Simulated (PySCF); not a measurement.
# PBE0/STO-3G run of C2H2 (acetylene)

What is the vertical ionisation energy of C2H2 (acetylene) at PBE0/STO-3G? Input form: a Python script.

The results are computed with PySCF 2.14.0.

9 further runs of the same task are left out: 3 that didn't finish, 6 set aside as unsound or not needed.

**Experimental background.**

NIST CCCBDB quotes, for the gas: vertical ionisation energy 11.49 eV.

The runs below are set against these values where they give the same quantity.

## 1. The system as given

C2H2: 4 atoms, total charge 0, spin state singlet. SMILES: `C#C`. The coordinates come from a PBE0-D4/def2-TZVP relaxation.

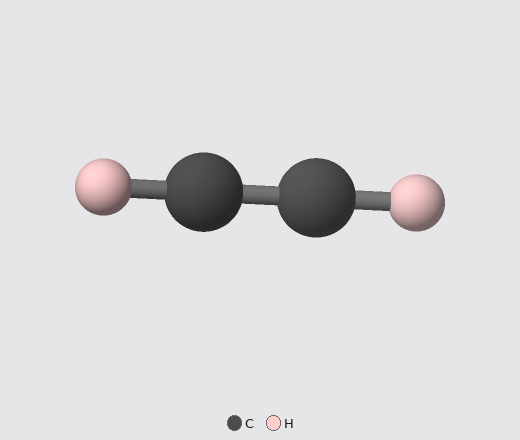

Viewed from a chosen angle; carbon dark grey, hydrogen pink.

## 2. The energy at PBE0/STO-3G

The input, input.py:

```python
# C#C
from pyscf import gto, dft

mol = gto.M(
    atom='''
C      0.155500    -0.542100     0.200400
C     -0.155500     0.542100    -0.200400
H      0.432200    -1.506500     0.556900
H     -0.432200     1.506500    -0.556900
''',
    max_memory=1860,
    verbose=3,
    basis='sto-3g',
)

mf = dft.RKS(mol)
mf.xc = 'pbe0'
mf.conv_tol = 1e-10
mf.grids.level = 5
mf.kernel()
if not mf.converged:
    mf = mf.newton().run(mf.mo_coeff, mf.mo_occ)

energy = mf.e_tot
print('Final energy', energy)
```

Run with:

```console
OMP_NUM_THREADS=1 python input.py
```

The log of the run:

```text
converged SCF energy = -76.2643789668443
Final energy -76.26437896684433
```

It took 1.2 s on 1 thread of Arm Neoverse V2, shared host; peak memory 0.17 GiB.

## 3. The doublet cation

The input, run.py:

```python
from pyscf import gto, dft

mol = gto.Mole()
mol.atom = 'C 0.155500 -0.542100 0.200400; C -0.155500 0.542100 -0.200400; H 0.432200 -1.506500 0.556900; H -0.432200 1.506500 -0.556900'
mol.verbose = 3
mol.charge = 1
mol.max_memory = 1860
mol.spin = 1
mol.basis = 'sto-3g'
mol.build()

calc0 = dft.UKS(mol)
calc0.xc = 'pbe0'
calc0.grids.level = 5
calc0.conv_tol = 1e-10
calc0.kernel()
if not calc0.converged:
    calc0 = calc0.newton().run(calc0.mo_coeff, calc0.mo_occ)

energy = calc0.e_tot
print(f'total energy: {energy:.8f} hartree')
```

Run with:

```console
OMP_NUM_THREADS=1 python run.py
```

The log of the run:

```text
converged SCF energy = -75.874036628472  <S^2> = 0.75128869  2S+1 = 2.0012883
total energy: -75.87403663 hartree
```

Run time: 1.7 s. Hardware: 1 thread of Arm Neoverse V2, shared host; peak memory 0.18 GiB.

## 4. What came out

At PBE0/STO-3G:

| quantity | value |
| --- | --- |
| singlet C2H2: total energy | -76.26438 Eh |
| singlet C2H2: dipole moment | 0.00 D |
| singlet C2H2: HOMO energy | -6.64 eV |
| singlet C2H2: LUMO energy | 5.13 eV |
| singlet C2H2: HOMO–LUMO gap | 11.77 eV |
| doublet cation: total energy | -75.87404 Eh |
| doublet cation: HOMO energy (highest over α and β) | -17.96 eV |
| doublet cation: LUMO energy (lowest over α and β) | -14.48 eV |
| doublet cation: ⟨S²⟩ | 0.751 |
| vertical ionisation energy (to the doublet cation) | 10.622 eV |

In words: Removing an electron at fixed nuclei costs 10.62 eV (245 kcal/mol). The negative HOMO energy of the first species, 6.64 eV, lies 3.99 eV below that difference. The measured vertical value is 11.49 eV (NIST CCCBDB): this level is 0.87 eV (8 %) too low. In a minimal basis such a difference can be off by several eV, whatever the method.
